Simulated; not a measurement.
# Decaying states in the gap of SrZrO3, part 2 of 3

Aim: the decay constants that govern tunnelling through SrZrO3.

PBE DFT, plane waves, PAW files (the session's first sound run).

So far, gap on the k-mesh (eV): step 2 (the bulk crystal and its band edges) 3.38; step 3 (complex bands, plane (111), k-mesh 9×9×9) 3.31.

## Step 5: Decaying states in the gap, plane (001), k-mesh 5×5×5

Level of this step: PBE DFT, plane waves, PAW files; complex bands by layer matching along the plane's normal.

The same for the (001) plane, at (0, 0), (-0.5, -0.5) and (0.5, 0), to see how the decay depends on direction.

Input file input.yaml:

```yaml
crystal:
  lattice:
    - [4.197594, 0.0, 0.0]
    - [0.0, 4.197594, 0.0]
    - [0.0, 0.0, 4.197594]
  atoms:
    - { symbol: Sr, position: [0.5, 0.5, 0.5] }
    - { symbol: Zr, position: [0.0, 0.0, 0.0] }
    - { symbol: O, position: [0.0, 0.5, 0.0] }
    - { symbol: O, position: [0.0, 0.0, 0.5] }
    - { symbol: O, position: [0.5, 0.0, 0.0] }
kpoints:
  mp_grid: { grid: [5, 5, 5] }
scf:
  occupations: { method: fixed }
hamiltonian:
  xc: pbe
output:
  eigenvalues: true
  transmission:
    leads: [[0, 0]]
    kpoints: [[0.0, 0.0], [-0.5, -0.5], [0.5, 0.0]]
    e_range: [-1.0, 4.28]
    de: 0.11
```

Launch:

```sh
$ dft run input.yaml --threads 2 --pin off --max-ram 4096MiB --backend cpu --events-out ev --progress --plain --runs-dir out
```

Numbers of over 12 decimals in the logs are rounded to 6 here.

What it wrote:

```text
[...]
Crystal: 5 atoms, lattice volume = 73.961 Å³
Basis set: ecut = 420 eV, 1419 PW (Γ)
Bands: 25, of which v1, the nominal top of the filled ones, is band 20 counted from 1 (19 counted from 0)
Symmetry: 48 space group operations
[...]
k-points: 10 of 125
[...]
SCF iter   1: F=—  HF=-9439.145260 eV  |F-HF|=—  |Δ(HF+E_count)|=         —  Δρ=9.27e-4  dr2=7.29e-4  ethr=1.77e-3  ⟨swp⟩=5.0  Hψ=1118  notcnv=0  defer=17
[...]
SCF iter   6: F=-9439.147898 eV  HF=-9439.147898 eV  |F-HF|=6.06e-8  |Δ(HF+E_count)|=   1.44e-6  Δρ=9.67e-6  dr2=6.72e-8  ethr=2.50e-10  ⟨swp⟩=7.8  Hψ=1243  notcnv=0
SCF 1 converged in 6 iterations: F = -9439.147898 eV  dr2 = 6.72e-8
[...]
transmission: 8 of 24 steps passed
transmission: 16 of 24 steps passed
transmission: 24 of 24 steps passed
SCF converged after 6 iterations
Free energy (F): -9439.147898 eV
[...]
Internal energy: -9439.147898 eV  (E = F + TS)
E sigma→0 (E₀):  -9439.147898 eV
Fermi energy:    8.495623 eV
[...]
--- Band table (eV; the first three rows and the last of 10) ---
  k-point 0: bands = [... 16 lower, 7.6480, 8.2640, 8.2640, 8.2640, 11.8765, 11.8765, 11.8765, 12.9459, ... 1 higher]
  k-point 1: bands = [... 16 lower, 7.3215, 7.4249, 8.1838, 8.1838, 11.9974, 12.6597, 12.6597, 13.6831, ... 1 higher]
  k-point 2: bands = [... 16 lower, 6.8650, 7.1101, 8.1205, 8.1205, 12.2256, 13.9819, 13.9819, 14.6470, ... 1 higher]
  k-point 9: bands = [... 16 lower, 5.4002, 8.3822, 8.3822, 8.4956, 14.4742, 14.6936, 14.6936, 15.4830, ... 1 higher]
--- Transmission ---
  basis      : 149 plane waves across, 8 finite elements along
  points     : 3, as listed
[...]
crystal 0  : Zr1O3Sr1, at the sites [0, 0], period 4.1976 Å: whole cells are its period
[...]
channels       : 0.000000e0 a spin
[...]
slowest decay  : 0.2729 /Å at (0.0000, 0.0000)
```

The job ended after 40 s (2 threads of Intel Xeon 6975P-C (Granite Rapids), shared host; peak memory 0.5 GiB; 39 s of CPU time).

A gap read on the k-mesh alone can miss the band edges.

This step gave:

* free energy: -9439.1479 eV
* Fermi energy: 8.496 eV
* gap on the k-mesh: 3.381 eV
* level to which the leads are filled: 1.690 eV from the Fermi level
* decay constant at the filling level, zone centre: 0.2729 Å⁻¹
* decay constant at the filling level, slowest listed point: 0.2729 Å⁻¹

K parallel (0, 0); values up to 1.5 1/Å, a degenerate pair printed once or twice; energies at which all values exceed this have no row. The Im kz of the slowest decaying states by energy, zero at the highest filled level on the SCF mesh:

```tsv
energy (eV)	decay 1 (Å⁻¹)	decay 2 (Å⁻¹)	decay 3 (Å⁻¹)	decay 4 (Å⁻¹)
-1.000	0.344	0.770	0.897	1.20
-0.450	0.309	0.320	0.423	0.451
-0.010	0.117	0.257	0.414	0.458
0.540	0.202	0.329	0.471	0.480
0.980	0.239	0.343	0.485	0.493
1.530	0.269	0.335	0.480	0.502
1.970	0.283	0.313	0.467	0.499
2.520	0.262	0.290	0.443	0.483
2.960	0.193	0.286	0.416	0.460
3.510	0.260	0.380	0.417	0.505
3.950	0.207	0.264	0.352	0.369
```

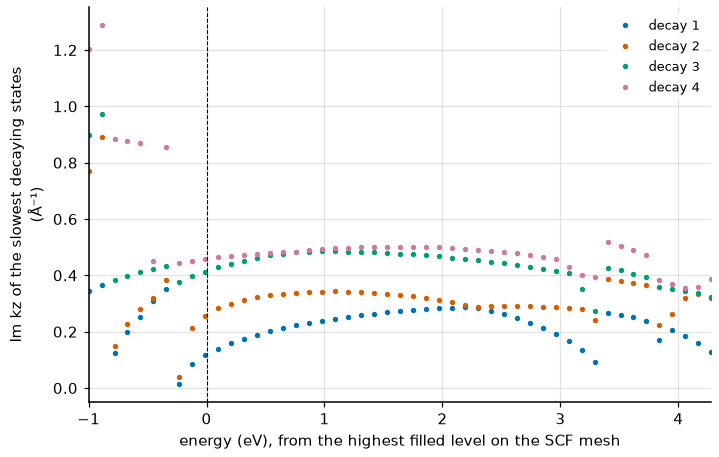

Im kz of the slowest decaying states, plotted against energy.

K parallel (-0.5, -0.5); values up to 1.5 1/Å, a degenerate pair printed once or twice; energies at which all values exceed this have no row. Im kz of the slowest decaying states against energy, zero at the highest filled level on the SCF mesh:

```tsv
energy (eV)	decay 1 (Å⁻¹)	decay 2 (Å⁻¹)	decay 3 (Å⁻¹)	decay 4 (Å⁻¹)
-1.000	0.628	1.01	1.07	1.20
-0.450	0.131	0.661	0.865	1.01
-0.010	0.202	0.371	0.681	1.01
0.540	0.255	0.310	0.698	0.773
0.980	0.284	0.421	0.707	0.898
1.530	0.310	0.508	0.713	0.953
1.970	0.325	0.551	0.714	0.928
2.520	0.338	0.580	0.710	0.890
2.960	0.344	0.586	0.704	0.855
3.510	0.346	0.575	0.690	0.802
3.950	0.345	0.554	0.675	0.753
```

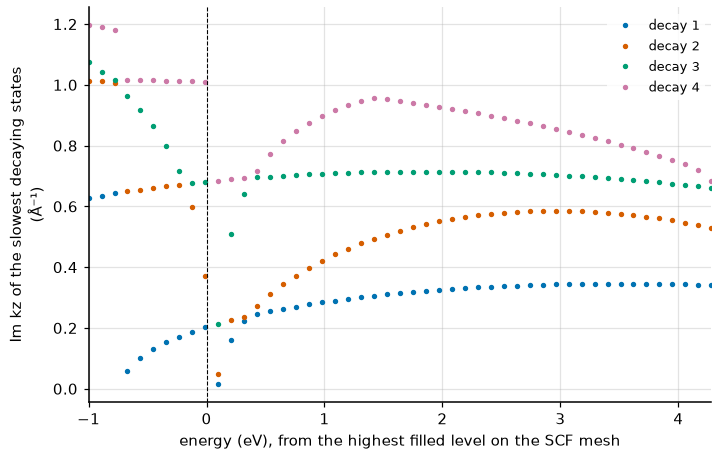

Im kz of the slowest decaying states, plotted against energy.

K parallel (0.5, 0); values up to 1.5 1/Å, a degenerate pair printed once or twice; energies at which all values exceed this have no row. The Im kz of the slowest decaying states by energy, zero at the highest filled level on the SCF mesh:

```tsv
energy (eV)	decay 1 (Å⁻¹)	decay 2 (Å⁻¹)	decay 3 (Å⁻¹)	decay 4 (Å⁻¹)
-1.000	0.348	0.556	0.658	0.724
-0.450	0.539	0.632	0.873	0.887
-0.010	0.157	0.286	0.624	0.667
0.540	0.229	0.359	0.547	0.694
0.980	0.264	0.377	0.579	0.706
1.530	0.293	0.375	0.594	0.711
1.970	0.309	0.359	0.593	0.710
2.520	0.320	0.323	0.582	0.701
2.960	0.271	0.329	0.566	0.689
3.510	0.164	0.331	0.535	0.668
3.950	0.330	0.502	0.647	0.718
```

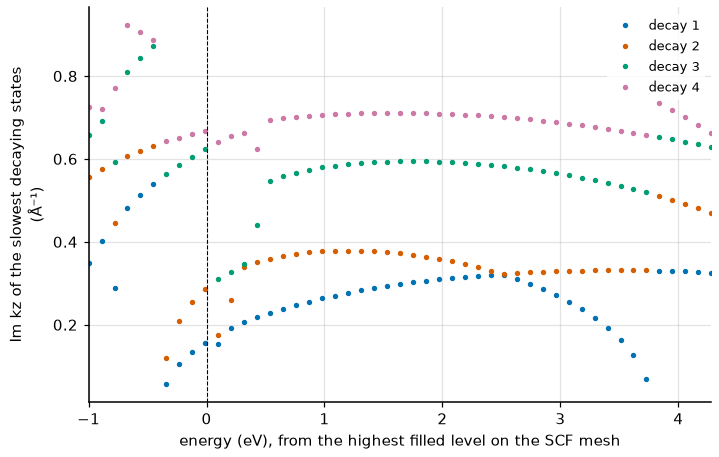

Im kz of the slowest decaying states, plotted against energy.

At the listed wavevectors the last open channel is at -0.01 eV and the next at +3.40 eV on the grid. At +1.64 eV, the grid energy nearest the filling level (the middle of the gap on the SCF mesh), the slowest state at the listed wavevectors decays with κ = 0.273 Å⁻¹, its amplitude falling by e over 3.7 Å; the first such run, plane (111), gave 0.330 Å⁻¹.

## Step 6: Complex bands, plane (110), k-mesh 8×8×8

The same for the (110) plane, at (0, 0), (-0.5, 0) and (0.5, 0) (two of them one point), to see how the decay depends on direction.

Input file input.yaml:

```yaml
crystal:
  lattice:
    - [4.197594, 0.0, 0.0]
    - [0.0, 5.9362943641, 0.0]
    - [0.0, 2.9681471821, 2.9681471821]
  atoms:
    - { symbol: Sr, position: [0.5, 0.5, 0.0] }
    - { symbol: Zr, position: [0.0, 0.0, 0.0] }
    - { symbol: O, position: [0.0, 0.0, 0.5] }
    - { symbol: O, position: [0.5, 0.0, 0.0] }
    - { symbol: O, position: [0.0, 0.5, 0.5] }
kpoints:
  mp_grid: { grid: [8, 8, 8] }
scf:
  occupations: { method: fixed }
hamiltonian:
  xc: pbe
output:
  eigenvalues: true
  transmission:
    leads: [[0, 0]]
    kpoints: [[0.0, 0.0], [-0.5, 0.0], [0.5, 0.0]]
    e_range: [-1.0, 4.28]
    de: 0.09
```

What it wrote:

```text
[...]
Crystal: 5 atoms, lattice volume = 73.961 Å³
Basis set: ecut = 420 eV, 1419 PW (Γ)
Bands: 25, of which v1, the nominal top of the filled ones, is band 20 counted from 1 (19 counted from 0)
Symmetry: 48 space group operations
[...]
k-points: 35 of 512
[...]
k-point 34: bands = [... 16 lower, 5.2807, 8.5951, 8.5951, 8.5951, 14.5994, 14.5994, 14.5994, 15.5420, ... 1 higher]
--- Transmission ---
  basis      : 213 plane waves across, 6 finite elements along
  points     : 3, as listed
[...]
crystal 0  : Sr1Zr1O3, at the sites [0, 0], period 2.9681 Å: whole cells are its period
[...]
channels       : 0.000000e0 a spin
[...]
slowest decay  : 0.2840 /Å at (0.0000, 0.0000)
[key lines of the parts left out:]
SCF converged after 6 iterations
Free energy (F): -9439.149190 eV
Fermi energy:    8.595090 eV
```

Wall time 86 s (2 threads); peak memory 0.62 GiB.

At the listed wavevectors the last open channel is at -0.01 eV and the next at +3.32 eV on the grid. At +1.61 eV, the grid energy nearest the filling level (the middle of the gap on the SCF mesh), the slowest state at the listed wavevectors decays with κ = 0.284 Å⁻¹, its amplitude falling by e over 3.5 Å; the first such run, plane (111), gave 0.330 Å⁻¹.

## Step 7: Decay over the two-dimensional zone, plane (110), k-mesh 8×8×8

The listed points could miss the slowest state, so one energy near mid-gap is solved on a mesh of 12×12.

Edit input.yaml of step 6 so:

```diff
@@ -19,6 +19,2 @@
   eigenvalues: true
-  transmission:
-    leads: [[0, 0]]
-    kpoints: [[0.0, 0.0], [-0.5, 0.0], [0.5, 0.0]]
-    e_range: [-1.0, 4.28]
-    de: 0.09
+  transmission: { leads: [[0, 0]], kmesh: [12, 12], e_range: [1.64, 1.65], de: 0.05 }
```

What it wrote:

```text
[...]
Crystal: 5 atoms, lattice volume = 73.961 Å³
Basis set: ecut = 420 eV, 1419 PW (Γ)
Bands: 25, of which v1, the nominal top of the filled ones, is band 20 counted from 1 (19 counted from 0)
Symmetry: 48 space group operations
[...]
k-points: 35 of 512
[...]
SCF iter   1: F=—  HF=-9439.146744 eV  |F-HF|=—  |Δ(HF+E_count)|=         —  Δρ=9.79e-4  dr2=7.36e-4  ethr=1.77e-3  ⟨swp⟩=5.2  Hψ=3925  notcnv=0  defer=63
[...]
SCF iter   6: F=-9439.149190 eV  HF=-9439.149190 eV  |F-HF|=2.33e-10  |Δ(HF+E_count)|=   2.74e-7  Δρ=4.02e-6  dr2=2.01e-8  ethr=2.50e-10  ⟨swp⟩=9.9  Hψ=3770  notcnv=0
SCF 1 converged in 6 iterations: F = -9439.149190 eV  dr2 = 2.01e-8
[...]
transmission: 36 of 294 steps passed
transmission: 60 of 294 steps passed
[...]
transmission: 294 of 294 steps passed
SCF converged after 6 iterations
Free energy (F): -9439.149190 eV
[...]
Internal energy: -9439.149190 eV  (E = F + TS)
E sigma→0 (E₀):  -9439.149190 eV
Fermi energy:    8.595090 eV
[...]
--- Band table (eV; the first three rows and the last of 35) ---
  k-point 0: bands = [... 16 lower, 7.6476, 8.2633, 8.2633, 8.2633, 11.8774, 11.8774, 11.8774, 12.9457, ... 1 higher]
  k-point 1: bands = [... 16 lower, 7.6553, 7.7363, 7.8897, 8.1662, 12.2322, 12.2864, 12.4566, 13.5525, ... 1 higher]
  k-point 2: bands = [... 16 lower, 7.1410, 7.3747, 7.9716, 7.9822, 13.1083, 13.1550, 13.4939, 14.7033, ... 1 higher]
  k-point 34: bands = [... 16 lower, 5.2807, 8.5951, 8.5951, 8.5951, 14.5994, 14.5994, 14.5994, 15.5420, ... 1 higher]
--- Transmission ---
  basis      : 213 plane waves across, 6 finite elements along
  points     : 49, standing for a mesh of 12 x 12
[...]
crystal 0  : Sr1Zr1O3, at the sites [0, 0], period 2.9681 Å: whole cells are its period
[...]
channels       : 0.000000e0 a spin
[...]
slowest decay  : 0.2836 /Å at (0.0000, 0.0000)
```

Wall time 41 s (2 threads); peak memory 0.61 GiB; 78 s of CPU time.

Numbers from this step:

```yaml
least_decay_constant_on_the_mesh: 0.2836 Å⁻¹
```

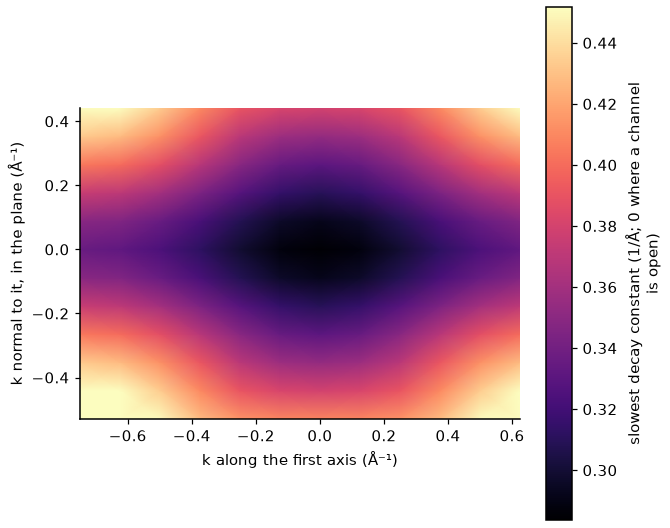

Slowest decay constant (1/Å; 0 where a channel is open) over k1 and k2. At 1.6400 eV from the Fermi level.

The least value on the mesh is 0.284 Å⁻¹ at +1.64 eV. At that energy the listed points give about 0.283 Å⁻¹ by interpolation, so the mesh holds no clearly slower state.

## Step 8: Band edges at another level, cutoff 1240 eV

This step: PBE DFT, plane waves, norm-conserving files.

The edges again with norm-conserving files, at the same atoms. Against that run the cutoff is 1240 eV against 420.

Input file input.yaml:

```yaml
crystal:
  lattice:
    - [4.197594, 0.0, 0.0]
    - [0.0, 4.197594, 0.0]
    - [0.0, 0.0, 4.197594]
  atoms:
    - { symbol: Sr, position: [0.5, 0.5, 0.5] }
    - { symbol: Zr, position: [0.0, 0.0, 0.0] }
    - { symbol: O, position: [0.0, 0.5, 0.0] }
    - { symbol: O, position: [0.0, 0.0, 0.5] }
    - { symbol: O, position: [0.5, 0.0, 0.0] }
kpoints:
  mp_grid: { grid: [5, 5, 5] }
  band_path: { path: [VBM, CBM], npoints: 30 }
scf:
  occupations: { method: fixed }
hamiltonian:
  xc: pbe
  pseudopotentials: { kind: nc }
output:
  eigenvalues: true
```

What it wrote:

```text
[...]
Crystal: 5 atoms, lattice volume = 73.961 Å³
Basis set: ecut = 1240 eV, 7249 PW (Γ)
Bands: 25, of which v1, the nominal top of the filled ones, is band 20 counted from 1 (19 counted from 0)
Symmetry: 48 space group operations
[...]
k-points: 10 of 125
[...]
SCF iter   1: F=—  HF=-3710.482290 eV  |F-HF|=—  |Δ(HF+E_count)|=         —  Δρ=4.95e-2  dr2=1.25e0  ethr=3.10e-3  ⟨swp⟩=5.7  Hψ=1105  notcnv=0  defer=20
[...]
SCF iter   8: F=-3710.204160 eV  HF=-3710.204160 eV  |F-HF|=1.34e-8  |Δ(HF+E_count)|=   1.98e-7  Δρ=1.40e-5  dr2=5.77e-8  ethr=2.50e-10  ⟨swp⟩=11.4  Hψ=1528  notcnv=0
SCF 1 converged in 8 iterations: F = -3710.204160 eV  dr2 = 5.77e-8
NSCF: frozen V_eff on 20 k-points
[...]
SCF converged after 8 iterations
Free energy (F): -3710.204160 eV
[...]
Internal energy: -3710.204160 eV  (E = F + TS)
E sigma→0 (E₀):  -3710.204160 eV
Fermi energy:    8.562182 eV
[...]
--- Band table (eV; the first three rows and the last of 10) ---
  k-point 0: bands = [... 16 lower, 7.7157, 8.3322, 8.3322, 8.3322, 11.9427, 11.9427, 11.9427, 13.0170, ... 1 higher]
  k-point 1: bands = [... 16 lower, 7.3895, 7.4932, 8.2524, 8.2524, 12.0638, 12.7264, 12.7264, 13.7530, ... 1 higher]
  k-point 2: bands = [... 16 lower, 6.9341, 7.1787, 8.1894, 8.1894, 12.2924, 14.0496, 14.0496, 14.7163, ... 1 higher]
  k-point 9: bands = [... 16 lower, 5.4694, 8.4489, 8.4489, 8.5622, 14.5448, 14.7645, 14.7645, 15.5551, ... 1 higher]
```

The job ended after 19 s (2 threads; peak memory 0.49 GiB).

Numbers from this step:

| Quantity | Value |
| --- | --- |
| free energy | -3710.2042 eV |
| Fermi energy | 8.562 eV |
| gap on the k-mesh | 3.381 eV |
| direct gap on path | 3.610 eV |

The electronic bands at the labelled points (eV, zero at the Fermi level (highest filled level under fixed occupations); # counts the bands kept):

```tsv
point	#6	#7	#8	#9	#10	#11	#12	#13
VBM	-3.21	0.10	0.10	0.10	6.11	6.11	6.11	7.05
CBM	-0.85	-0.23	-0.23	-0.23	3.38	3.38	3.38	4.45
```

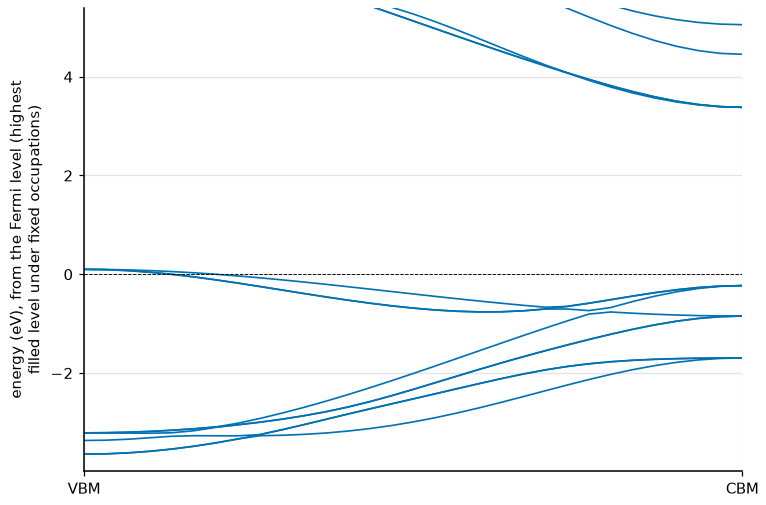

Electronic bands along the path.

The searched edges give 3.28 eV, under the 3.38 eV of the mesh, which misses an edge.

(Continued in part 3 of 3.)

[Logs are printed without paths, hosts, clocks, repeated set-up lines and the standing remarks that a program may print on its own settings, such as how far it seeks lower states.]

[Hosts, paths, dates, database ids (printed as entryN), source tags and the programs' standing remarks are cut or masked in the printed files.]
